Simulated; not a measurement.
# Pt_Zn (0) in a 72-atom cell of ZnO (P6_3mc)

How does the lattice of ZnO (P6_3mc) respond to Pt_Zn at charge 0, and which states lie at the filling edge? The model is a cell of 72 host atoms with 1 Zn taken out and 1 Pt put in.

Program: an electronic-structure code. Level of theory: plane-wave PAW DFT, r2SCAN; relaxation and single points of a defect supercell. Results are calculated unless marked as measured.

## Step 1: The starting structure

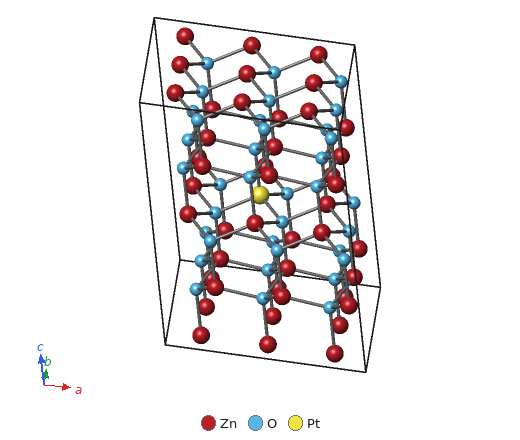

Start, viewed slightly off an axis; zinc red, oxygen blue, platinum yellow. Some periodic images of atoms are drawn too.

The cell holds 72 atoms: 35 Zn, 36 O and 1 Pt. Its edges and angles: a = 9.705 Å, b = 9.705 Å, c = 10.424 Å, α = 90.0°, β = 90.0°, γ = 120.0°. It derives from ZnO (space group P6_3mc). Nearest the centre at fractional (0.444, 0.556, 0.500): Pt38 at 0.00 Å, O11 at 1.97 Å, O43 at 1.97 Å, O35 at 1.97 Å, O40 at 1.98 Å, Zn9 at 3.21 Å, Zn41 at 3.21 Å, Zn13 at 3.21 Å.

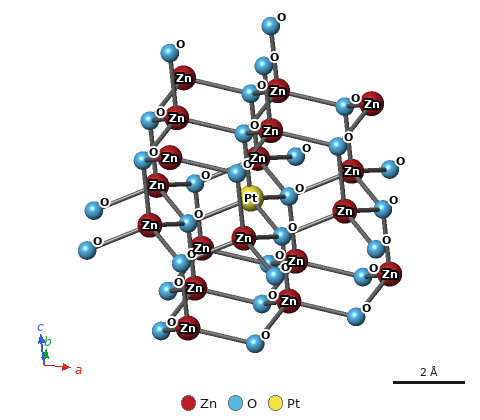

The atoms within 5 Å of the centre.

Screening for the image-charge correction: ε∞ = (5.30, 5.30, 5.34), ε0 = (10.07, 10.07, 10.93), from a response run on this crystal (DFPT, PBEsol) at that run's own cell.

The cell's shortest repeat is 9.7 Å.

## Step 2: Relaxation, r2SCAN

Random displacements of about 0.05 Å break the site symmetry at the start, so that the relaxation can reach a distorted minimum if there is one. Forces are taken at one point at (¼, ¼, ¼).

A first try with fixed occupations did not converge (80 cycles in all, 3.1 min). This run has a Fermi–Dirac width of 0.01 eV.

File q0.relax_smeared/input.yaml:

```yaml
crystal:
  lattice:
    - [9.70468648, 0.0, 0.0]
    - [-4.85234324, 8.40450503, 0.0]
    - [0.0, 0.0, 10.424417]
  atoms:
    - { symbol: Zn, position: [0.22222222, 0.11111111, 0.25020876] }
    - { symbol: Zn, position: [0.11111111, 0.22222222, 0.00020876] }
    - { symbol: O, position: [0.22222222, 0.11111111, 0.43994624] }
    - { symbol: O, position: [0.11111111, 0.22222222, 0.18994624] }
    - { symbol: Zn, position: [0.22222222, 0.11111111, 0.75020876] }
    - { symbol: Zn, position: [0.11111111, 0.22222222, 0.50020876] }
    - { symbol: O, position: [0.22222222, 0.11111111, 0.93994624] }
    - { symbol: O, position: [0.11111111, 0.22222222, 0.68994624] }
    - { symbol: Zn, position: [0.22222222, 0.44444444, 0.25020876] }
    - { symbol: Zn, position: [0.11111111, 0.55555556, 0.00020876] }
    - { symbol: O, position: [0.22222222, 0.44444444, 0.43994624] }
    - { symbol: O, position: [0.11111111, 0.55555556, 0.18994624] }
    - { symbol: Zn, position: [0.22222222, 0.44444444, 0.75020876] }
    - { symbol: Zn, position: [0.11111111, 0.55555556, 0.50020876] }
    - { symbol: O, position: [0.22222222, 0.44444444, 0.93994624] }
    - { symbol: O, position: [0.11111111, 0.55555556, 0.68994624] }
    - { symbol: Zn, position: [0.22222222, 0.77777778, 0.25020876] }
    - { symbol: Zn, position: [0.11111111, 0.88888889, 0.00020876] }
    - { symbol: O, position: [0.22222222, 0.77777778, 0.43994624] }
    - { symbol: O, position: [0.11111111, 0.88888889, 0.18994624] }
    - { symbol: Zn, position: [0.22222222, 0.77777778, 0.75020876] }
    - { symbol: Zn, position: [0.11111111, 0.88888889, 0.50020876] }
    - { symbol: O, position: [0.22222222, 0.77777778, 0.93994624] }
    - { symbol: O, position: [0.11111111, 0.88888889, 0.68994624] }
    - { symbol: Zn, position: [0.55555556, 0.11111111, 0.25020876] }
    - { symbol: Zn, position: [0.44444444, 0.22222222, 0.00020876] }
    - { symbol: O, position: [0.55555556, 0.11111111, 0.43994624] }
    - { symbol: O, position: [0.44444444, 0.22222222, 0.18994624] }
    - { symbol: Zn, position: [0.55555556, 0.11111111, 0.75020876] }
    - { symbol: Zn, position: [0.44444444, 0.22222222, 0.50020876] }
    - { symbol: O, position: [0.55555556, 0.11111111, 0.93994624] }
    - { symbol: O, position: [0.44444444, 0.22222222, 0.68994624] }
    - { symbol: Zn, position: [0.55555556, 0.44444444, 0.25020876] }
    - { symbol: Zn, position: [0.44444444, 0.55555556, 0.00020876] }
    - { symbol: O, position: [0.55555556, 0.44444444, 0.43994624] }
    - { symbol: O, position: [0.44444444, 0.55555556, 0.18994624] }
    - { symbol: Zn, position: [0.55555556, 0.44444444, 0.75020876] }
    - { symbol: Pt, position: [0.44444444, 0.55555556, 0.50020876] }
    - { symbol: O, position: [0.55555556, 0.44444444, 0.93994624] }
    - { symbol: O, position: [0.44444444, 0.55555556, 0.68994624] }
    - { symbol: Zn, position: [0.55555556, 0.77777778, 0.25020876] }
    - { symbol: Zn, position: [0.44444444, 0.88888889, 0.00020876] }
    - { symbol: O, position: [0.55555556, 0.77777778, 0.43994624] }
    - { symbol: O, position: [0.44444444, 0.88888889, 0.18994624] }
    - { symbol: Zn, position: [0.55555556, 0.77777778, 0.75020876] }
    - { symbol: Zn, position: [0.44444444, 0.88888889, 0.50020876] }
    - { symbol: O, position: [0.55555556, 0.77777778, 0.93994624] }
    - { symbol: O, position: [0.44444444, 0.88888889, 0.68994624] }
    - { symbol: Zn, position: [0.88888889, 0.11111111, 0.25020876] }
    - { symbol: Zn, position: [0.77777778, 0.22222222, 0.00020876] }
    - { symbol: O, position: [0.88888889, 0.11111111, 0.43994624] }
    - { symbol: O, position: [0.77777778, 0.22222222, 0.18994624] }
    - { symbol: Zn, position: [0.88888889, 0.11111111, 0.75020876] }
    - { symbol: Zn, position: [0.77777778, 0.22222222, 0.50020876] }
    - { symbol: O, position: [0.88888889, 0.11111111, 0.93994624] }
    - { symbol: O, position: [0.77777778, 0.22222222, 0.68994624] }
    - { symbol: Zn, position: [0.88888889, 0.44444444, 0.25020876] }
    - { symbol: Zn, position: [0.77777778, 0.55555556, 0.00020876] }
    - { symbol: O, position: [0.88888889, 0.44444444, 0.43994624] }
    - { symbol: O, position: [0.77777778, 0.55555556, 0.18994624] }
    - { symbol: Zn, position: [0.88888889, 0.44444444, 0.75020876] }
    - { symbol: Zn, position: [0.77777778, 0.55555556, 0.50020876] }
    - { symbol: O, position: [0.88888889, 0.44444444, 0.93994624] }
    - { symbol: O, position: [0.77777778, 0.55555556, 0.68994624] }
    - { symbol: Zn, position: [0.88888889, 0.77777778, 0.25020876] }
    - { symbol: Zn, position: [0.77777778, 0.88888889, 0.00020876] }
    - { symbol: O, position: [0.88888889, 0.77777778, 0.43994624] }
    - { symbol: O, position: [0.77777778, 0.88888889, 0.18994624] }
    - { symbol: Zn, position: [0.88888889, 0.77777778, 0.75020876] }
    - { symbol: Zn, position: [0.77777778, 0.88888889, 0.50020876] }
    - { symbol: O, position: [0.88888889, 0.77777778, 0.93994624] }
    - { symbol: O, position: [0.77777778, 0.88888889, 0.68994624] }
  host:
    repeats: [3, 3, 2]
    atoms:
      - { symbol: Zn, position: [0.66666667, 0.33333333, 0.50041752] }
      - { symbol: Zn, position: [0.33333333, 0.66666667, 0.00041752] }
      - { symbol: O, position: [0.66666667, 0.33333333, 0.87989248] }
      - { symbol: O, position: [0.33333333, 0.66666667, 0.37989248] }
basis:
  ecutwfc: 500
  xc_grid: 2
hamiltonian:
  xc: r2scan
  pseudopotentials: { kind: paw, paw: { folder: soft_1 } }
kpoints:
  mp_grid: { grid: [1, 1, 1], shift: [0.25, 0.25, 0.25] }
scf:
  occupations: { method: fermi_dirac, width: 0.01 }
  max_iter: 80
output:
  forces: true
  charged_corrections:
    epsilon: [5.3, 5.3, 5.34]
    static_epsilon: [10.07, 10.07, 10.93]
    defect_position: [0.444444, 0.555556, 0.500209]
relax:
  f_tol: 0.02
  max_steps: 80
  random_displacement: { amplitude: 0.05, seed: 2290 }
checkpoint:
  write: "../q0.relax_smeared.run"
  compress: false
  write_wavefunctions: true
  write_every: 100000
```

Command:

```sh
$ dft run input.yaml --threads 4 --pin off --max-ram 15073MiB --backend cpu --events-out ev --progress --plain --runs-dir out
```

Numbers of over 12 decimals in the logs are rounded to 6 here.

The log of the run:

```text
[... repeated set-up lines and file paths are left out, and long positions are rounded to six places ...]
Engine: dft, aarch64-unknown-linux-gnu
Pseudopotentials: kind: paw
Pseudopotential: Zn, paw, valence charge 12, recommended cutoff 500 eV (meta_gga), soft_1/Zn.paw
Pseudopotential: O, paw, valence charge 6, recommended cutoff 500 eV (meta_gga), soft_1/O.paw
Pseudopotential: Pt, paw, valence charge 18, recommended cutoff 500 eV (meta_gga), soft_1/Pt.paw
Functional definition: r2SCAN
  parameter k0 = 0.174
  parameter k1 = 0.065
  parameter a1 = 4.9479
  exchange = r2scan_x(k0 = k0, k1 = k1, a1 = a1)
  correlation = r2scan_c
Crystal: 72 atoms, lattice volume = 850.248 Å³
Basis set: ecut = 500 eV, 21561 PW (Γ), exchange–correlation on 144×144×160 points (8 copies of the dense FFT grid, shifted against one another)
Bands: 399, of which v1, the nominal top of the filled ones, is band 327 counted from 1 (326 counted from 0)
Symmetry: 1 space group operations
k-points: 1
Non-local potential: Zn, projectors of the file, l = 0: 2, l = 1: 2, l = 2: 3, l = 3: 1
Non-local potential: O, projectors of the file, l = 0: 2, l = 1: 2, l = 2: 1
Non-local potential: Pt, projectors of the file, l = 0: 3, l = 1: 2, l = 2: 2, l = 3: 1
PAW form: soft (Blöchl's): semilocal exchange-correlation on the pseudo side does not see the compensation charge
PAW frozen core: Zn, regenerated for the run's functional (the file was generated under x = pbe(κ = 0.804, μ = 0.219515), c = pbe(β = 0.066725))
PAW frozen core: O, regenerated for the run's functional (the file was generated under x = pbe(κ = 0.804, μ = 0.219515), c = pbe(β = 0.066725))
PAW frozen core: Pt, regenerated for the run's functional (the file was generated under x = pbe(κ = 0.804, μ = 0.219515), c = pbe(β = 0.066725))
PAW one-centre angular grid: Zn, 590 points (default); XC on 160 Gauss nodes
PAW one-centre angular grid: O, 302 points (default); XC on 160 Gauss nodes
PAW one-centre angular grid: Pt, 590 points (default); XC on 160 Gauss nodes
Initial density: superposition of atomic densities (chi_scale 0.1, normalization cell, long waves kept (reshape's long-wave potential 0.21 eV rms))
Initial wavefunctions: pseudopotential atomic-orbital guess
Functional: x = r2scan, c = r2scan; τ floored in thin density (d = 2e-4 eV/Å³)
SCF iter   1: F=—  HF=-149443.537840 eV  |F-HF|=—  |Δ(HF+E_count)|=         —  Δρ=1.31e-1  dr2=1.35e2  dr2_τ=3.71e0  ethr=3.10e-3  ⟨swp⟩=6.0  Hψ=1698  notcnv=0  defer=3
preconditioner: auto → Resta (q_TF=auto, 2.612 Å⁻¹)  ε∞=5.8  [insulator: Δε(μ)=0.102 eV  Ē_g=14.758 eV  σ=0.010 eV  W_gap=0.99  n_scr=242 (ndim 8)  ℏωp=32.4 eV  f_vac=0.000  D(μ)=2.43/eV (n_scr^D=2)  ε∞_Penn≈5.8]
SCF iter   2: F=—  HF=-149426.028522 eV  |F-HF|=—  |Δ(HF+E_count)|=    1.75e1  Δρ=4.80e-2  dr2=2.78e1  dr2_τ=6.12e0  ethr=3.10e-3  ⟨swp⟩=3.0  Hψ=799  notcnv=0  defer=65
SCF iter   3: F=—  HF=-149421.871327 eV  |F-HF|=—  |Δ(HF+E_count)|=    4.16e0  Δρ=2.97e-2  dr2=5.77e0  dr2_τ=3.45e-1  ethr=3.10e-3  ⟨swp⟩=2.0  Hψ=792  notcnv=0  defer=65
SCF iter   4: F=—  HF=-149422.519951 eV  |F-HF|=—  |Δ(HF+E_count)|=   6.49e-1  Δρ=3.40e-2  dr2=6.77e0  dr2_τ=9.96e-1  ethr=8.82e-4  ⟨swp⟩=3.0  Hψ=794  notcnv=0  defer=65
SCF iter   5: F=—  HF=-149421.669322 eV  |F-HF|=—  |Δ(HF+E_count)|=   8.51e-1  Δρ=1.51e-2  dr2=8.88e-1  dr2_τ=8.48e-2  ethr=8.82e-4  ⟨swp⟩=2.0  Hψ=792  notcnv=0  defer=65
SCF iter   6: F=—  HF=-149422.006073 eV  |F-HF|=—  |Δ(HF+E_count)|=   3.37e-1  Δρ=2.14e-2  dr2=1.77e0  dr2_τ=2.81e-1  ethr=1.36e-4  ⟨swp⟩=2.0  Hψ=668  notcnv=0  defer=65
SCF iter   7: F=—  HF=-149421.884302 eV  |F-HF|=—  |Δ(HF+E_count)|=   1.22e-1  Δρ=1.64e-2  dr2=9.98e-1  dr2_τ=8.41e-2  ethr=1.36e-4  ⟨swp⟩=2.0  Hψ=668  notcnv=0  defer=65
SCF iter   8: F=—  HF=-149421.815342 eV  |F-HF|=—  |Δ(HF+E_count)|=   6.90e-2  Δρ=6.55e-3  dr2=2.14e-1  dr2_τ=1.20e-2  ethr=1.36e-4  ⟨swp⟩=2.0  Hψ=786  notcnv=0  defer=65
SCF iter   9: F=—  HF=-149421.813408 eV  |F-HF|=—  |Δ(HF+E_count)|=   1.93e-3  Δρ=8.81e-3  dr2=3.06e-1  dr2_τ=3.79e-2  ethr=3.27e-5  ⟨swp⟩=2.0  Hψ=668  notcnv=0  defer=65
SCF iter  10: F=—  HF=-149421.803257 eV  |F-HF|=—  |Δ(HF+E_count)|=   1.02e-2  Δρ=5.28e-3  dr2=1.08e-1  dr2_τ=4.18e-3  ethr=3.27e-5  ⟨swp⟩=2.0  Hψ=335  notcnv=0  defer=65
SCF iter  11: F=—  HF=-149421.802800 eV  |F-HF|=—  |Δ(HF+E_count)|=   4.56e-4  Δρ=4.41e-3  dr2=7.87e-2  dr2_τ=1.32e-2  ethr=1.65e-5  ⟨swp⟩=2.0  Hψ=345  notcnv=0  defer=65
SCF iter  12: F=—  HF=-149421.801910 eV  |F-HF|=—  |Δ(HF+E_count)|=   8.91e-4  Δρ=3.83e-3  dr2=5.72e-2  dr2_τ=2.30e-3  ethr=1.20e-5  ⟨swp⟩=1.0  Hψ=459  notcnv=0  defer=65
SCF iter  13: F=—  HF=-149421.800825 eV  |F-HF|=—  |Δ(HF+E_count)|=   1.08e-3  Δρ=2.12e-3  dr2=1.81e-2  dr2_τ=3.81e-3  ethr=8.75e-6  ⟨swp⟩=2.0  Hψ=335  notcnv=0  defer=65
SCF iter  14: F=—  HF=-149421.800844 eV  |F-HF|=—  |Δ(HF+E_count)|=   1.91e-5  Δρ=2.26e-3  dr2=1.97e-2  dr2_τ=1.08e-3  ethr=2.76e-6  ⟨swp⟩=1.0  Hψ=334  notcnv=0  defer=65
SCF iter  15: F=—  HF=-149421.800326 eV  |F-HF|=—  |Δ(HF+E_count)|=   5.18e-4  Δρ=3.74e-4  dr2=4.97e-4  dr2_τ=7.42e-5  ethr=2.76e-6  ⟨swp⟩=1.0  Hψ=334  notcnv=0  defer=65
SCF iter  16: F=—  HF=-149421.801064 eV  |F-HF|=—  |Δ(HF+E_count)|=   7.38e-4  Δρ=1.28e-4  dr2=6.18e-5  dr2_τ=7.19e-6  ethr=7.60e-8  ⟨swp⟩=2.0  Hψ=339  notcnv=0  defer=65
SCF iter  17: F=-149421.801060 eV  HF=-149421.801063 eV  |F-HF|=3.50e-6  |Δ(HF+E_count)|=   6.80e-7  Δρ=4.14e-5  dr2=6.80e-6  dr2_τ=1.22e-6  ethr=1.53e-9  ⟨swp⟩=3.0  Hψ=1390  notcnv=0
SCF 1 converged in 17 iterations: F = -149421.801060 eV  dr2 = 6.80e-6
  greatest PAW one-centre occupation: 1.000 electrons in one spin orbital (limit 2), on the Pt atom at site 37 (counted from 0), in its partial waves of l = 0
relax step   1: F+E_penalty+E_count = -149421.80105998 eV  Δ(F+E_penalty+E_count) = +0.000e0 eV  max|allowed force component| = 3.817e0 eV/Å  Δτ_max = 0.0000 Å  (17 SCF iters, dr2 threshold 1.00e-5 eV, accepted)
[... the SCF cycles and remarks between the steps are left out from here to the last step ...]
relax step   2: F+E_penalty+E_count = -149423.64989010 eV  Δ(F+E_penalty+E_count) = -1.849e0 eV  max|allowed force component| = 1.398e0 eV/Å  Δτ_max = 0.1405 Å  (24 SCF iters, dr2 threshold 1.00e-4 eV, accepted)
relax step   3: F+E_penalty+E_count = -149424.54100341 eV  Δ(F+E_penalty+E_count) = -8.911e-1 eV  max|allowed force component| = 7.677e-1 eV/Å  Δτ_max = 0.2000 Å  (7 SCF iters, dr2 threshold 1.00e-4 eV, accepted)
relax step   4: F+E_penalty+E_count = -149424.75652545 eV  Δ(F+E_penalty+E_count) = -2.155e-1 eV  max|allowed force component| = 8.164e-1 eV/Å  Δτ_max = 0.1916 Å  (7 SCF iters, dr2 threshold 7.91e-5 eV, accepted)
relax step   5: F+E_penalty+E_count = -149424.95501049 eV  Δ(F+E_penalty+E_count) = -1.985e-1 eV  max|allowed force component| = 7.183e-1 eV/Å  Δτ_max = 0.1966 Å  (7 SCF iters, dr2 threshold 1.00e-4 eV, accepted)
relax step   6: F+E_penalty+E_count = -149425.07870068 eV  Δ(F+E_penalty+E_count) = -1.237e-1 eV  max|allowed force component| = 5.888e-1 eV/Å  Δτ_max = 0.1902 Å  (7 SCF iters, dr2 threshold 1.00e-4 eV, accepted)
relax step   7: F+E_penalty+E_count = -149425.06567316 eV  Δ(F+E_penalty+E_count) = +1.303e-2 eV  max|allowed force component| = 7.529e-1 eV/Å  Δτ_max = 0.2000 Å  (8 SCF iters, dr2 threshold 1.00e-4 eV, rejected (line search))
relax step   8: F+E_penalty+E_count = -149425.15003157 eV  Δ(F+E_penalty+E_count) = -7.133e-2 eV  max|allowed force component| = 2.252e-1 eV/Å  Δτ_max = 0.1000 Å  (10 SCF iters, accepted)
relax step   9: F+E_penalty+E_count = -149425.15967791 eV  Δ(F+E_penalty+E_count) = -9.646e-3 eV  max|allowed force component| = 8.449e-2 eV/Å  Δτ_max = 0.0465 Å  (7 SCF iters, dr2 threshold 7.42e-6 eV, accepted)
relax step  10: F+E_penalty+E_count = -149425.16132512 eV  Δ(F+E_penalty+E_count) = -1.647e-3 eV  max|allowed force component| = 1.492e-1 eV/Å  Δτ_max = 0.0270 Å  (7 SCF iters, dr2 threshold 1.00e-6 eV, accepted)
relax step  11: F+E_penalty+E_count = -149425.16306132 eV  Δ(F+E_penalty+E_count) = -1.736e-3 eV  max|allowed force component| = 1.291e-2 eV/Å  Δτ_max = 0.0125 Å  (6 SCF iters, dr2 threshold 3.13e-6 eV, accepted)
iter 1 solved again at ethr=1.51e-10 eV; its pass at ethr=3.10e-3 eV (dr2=9.86e-7 eV) is discarded
SCF iter   1: F=—  HF=-149425.163062 eV  |F-HF|=—  |Δ(HF+E_count)|=         —  Δρ=1.17e-5  dr2=9.84e-7  dr2_τ=8.12e-8  ethr=1.51e-10  ⟨swp⟩=1.0  Hψ=1107  notcnv=0  defer=65
SCF iter   2: F=—  HF=-149425.163062 eV  |F-HF|=—  |Δ(HF+E_count)|=   1.15e-7  Δρ=4.95e-6  dr2=3.17e-7  dr2_τ=1.49e-8  ethr=1.50e-10  ⟨swp⟩=2.0  Hψ=657  notcnv=0  defer=65
SCF iter   3: F=—  HF=-149425.163062 eV  |F-HF|=—  |Δ(HF+E_count)|=  8.44e-10  Δρ=3.24e-6  dr2=1.46e-7  dr2_τ=2.63e-9  ethr=4.84e-11  ⟨swp⟩=3.0  Hψ=655  notcnv=0  defer=65
SCF iter   4: F=-149425.163062 eV  HF=-149425.163062 eV  |F-HF|=1.13e-8  |Δ(HF+E_count)|=   6.05e-9  Δρ=1.34e-6  dr2=1.25e-8  dr2_τ=1.25e-9  ethr=1.53e-11  ⟨swp⟩=4.0  Hψ=1344  notcnv=0
SCF 12 converged in 4 iterations: F = -149425.163062 eV  dr2 = 1.25e-8
relax step  12: F+E_penalty+E_count = -149425.16306176 eV  Δ(F+E_penalty+E_count) = -4.371e-7 eV  max|allowed force component| = 1.280e-2 eV/Å  Δτ_max = 0.0000 Å  (4 SCF iters, accepted)
NSCF: frozen V_eff on 1 k-points
the band table was solved once a step of the walk had ended and its energy, with any forces and stress, was formed, with the checks that follow a solve (1363 applications of the Hamiltonian). They found nothing against the state; [...]
iter 1 solved again at ethr=1.95e-12 eV; its pass at ethr=3.10e-3 eV (dr2=1.27e-8 eV) is discarded
SCF iter   1: F=—  HF=-149425.163062 eV  |F-HF|=—  |Δ(HF+E_count)|=         —  Δρ=1.34e-6  dr2=1.25e-8  dr2_τ=1.25e-9  ethr=1.95e-12  ⟨swp⟩=2.0  Hψ=1433  notcnv=0
SCF iter   2: F=-149425.163062 eV  HF=-149425.163062 eV  |F-HF|=1.08e-9  |Δ(HF+E_count)|=   2.79e-9  Δρ=4.53e-7  dr2=2.32e-9  dr2_τ=2.94e-10  ethr=1.91e-12  ⟨swp⟩=3.0  Hψ=1018  notcnv=0
SCF 13 converged in 2 iterations: F = -149425.163062 eV  dr2 = 2.32e-9
NSCF: frozen V_eff on 1 k-points
the band table was solved once a step of the walk had ended and its energy, with any forces and stress, was formed, with the checks that follow a solve (1124 applications of the Hamiltonian). They found nothing against the state; [...]
SCF converged after 2 iterations
Free energy (F): -149425.163062 eV
Harris-Foulkes:  -149425.163062 eV  (|F-HF|=1.08e-9)
Internal energy: -149425.163062 eV  (E = F + TS)
E sigma→0 (E₀):  -149425.163062 eV
Fermi energy:    8.233877 eV
--- Per-component energies (eV) ---
  E_band       = 557.904550
  E_kinetic    = 11794.633075
  E_local      = -80168.489904  (includes V_loc(G=0)·N_el)
  E_nonlocal   = 31188.614624
  E_hartree    = 30245.192062
  E_xc         = -5195.480193
  E_vxc        = -5734.152490  (∫ρ·V_xc dr)
  E_paw        = -82595.327921  (= ΣΔE_a)
  E_vpaw       = -17353.202375  (= ΣTr[D̂ρ^β])
  E_aug_tail   = 0.012373  (compensation charges beyond the density's cutoff)
  E_vtau       = 340.106422  (kinetic-family band-sum trace: ∫τ·v_τ [+ j·A + Jᵃ·Aᵃ] dr)
  E_ewald      = -54686.544089
  E_core_change = -7.773088  (= ΣΔE_core)
  E_smearing   = -0.000000  (= −TS)
  E_closure    = 0.000000  (closes the sum)
  Σ components = -149425.163062   (vs F -149425.163062, Δ=0.00e0)
--- Forces (eV/Å), atoms counted from 1 ---
  atom   1  Zn    -0.00027533    -0.00019326    -0.00117193
  atom   2  Zn     0.00048272    -0.00123578    -0.00123851
  [... 6 atoms left out ...]
  atom   9  Zn    -0.00085710    -0.00093989     0.00577781
  [... 1 atom left out ...]
  atom  11  O      0.00567547     0.00790552     0.00152389
  [... 1 atom left out ...]
  atom  13  Zn     0.00286475     0.00102520    -0.00621799
  [... 19 atoms left out ...]
  atom  33  Zn    -0.00120265     0.00014657     0.00377416
  [... 1 atom left out ...]
  atom  35  O     -0.00214834    -0.00068495     0.00015895
  [... 2 atoms left out ...]
  atom  38  Pt     0.00316851     0.00067797    -0.01264564
  [... 1 atom left out ...]
  atom  40  O      0.00074578    -0.00326294     0.00747503
  atom  41  Zn    -0.00009576     0.00105707     0.00081300
  [... 1 atom left out ...]
  atom  43  O     -0.00304291    -0.00766247    -0.00160648
  [... 1 atom left out ...]
  atom  45  Zn     0.00125196    -0.00433631    -0.00458119
  [... 27 atoms left out ...]
  max |Σ_I F_I| component: 7.60e-3 eV/Å
--- Band table (eV) ---
  k-point 0: bands = ["-91.6589", "-45.6431", "-45.4550", "-44.6806", [... 391 left out ...] "17.7687", "17.9783", "17.9976", "18.0852"]
--- Relaxed structure (12 steps of the walk, 11 accepted, 0 SCFs on fresh bases) ---
  F+E_penalty+E_count = -149425.16306176 eV   max|allowed force component| = 1.280e-2 eV/Å
  atoms:
    - { symbol: Zn, position: [0.224384, 0.109400, 0.249453] }
    - { symbol: Zn, position: [0.110830, 0.221467, -0.001461] }
    [... 6 atoms left out ...]
    - { symbol: Zn, position: [0.214677, 0.435593, 0.251235] }
    [... 1 atom left out ...]
    - { symbol: O, position: [0.189125, 0.409612, 0.442371] }
    [... 1 atom left out ...]
    - { symbol: Zn, position: [0.218120, 0.442898, 0.749035] }
    [... 19 atoms left out ...]
    - { symbol: Zn, position: [0.556076, 0.443943, 0.252515] }
    [... 1 atom left out ...]
    - { symbol: O, position: [0.563534, 0.436475, 0.434959] }
    [... 2 atoms left out ...]
    - { symbol: Pt, position: [0.408348, 0.592357, 0.478179] }
    [... 1 atom left out ...]
    - { symbol: O, position: [0.436662, 0.562859, 0.673566] }
    - { symbol: Zn, position: [0.564309, 0.785242, 0.251081] }
    [... 1 atom left out ...]
    - { symbol: O, position: [0.590620, 0.811460, 0.442104] }
    [... 1 atom left out ...]
    - { symbol: Zn, position: [0.556778, 0.781529, 0.748890] }
    [... 27 atoms left out ...]
```

Wall time 8.4 min (4 threads of Arm Neoverse V1, shared host); peak memory 2.9 GiB.

[end of part 1 of 2]

[Logs are printed without paths, hosts, clocks, repeated set-up lines and the standing remarks that a program may print on its own settings, such as how far it seeks lower states.]

[Hosts, paths, dates, database ids (printed as entryN), source tags and the programs' standing remarks are cut or masked in the printed files.]

[A defect's name tells the site on which it was built; relaxed atoms can leave that site.]

[For some hosts the program warned that the k-mesh of the response run may be too coarse for force constants and the static dielectric constant; such warnings are not shown here.]
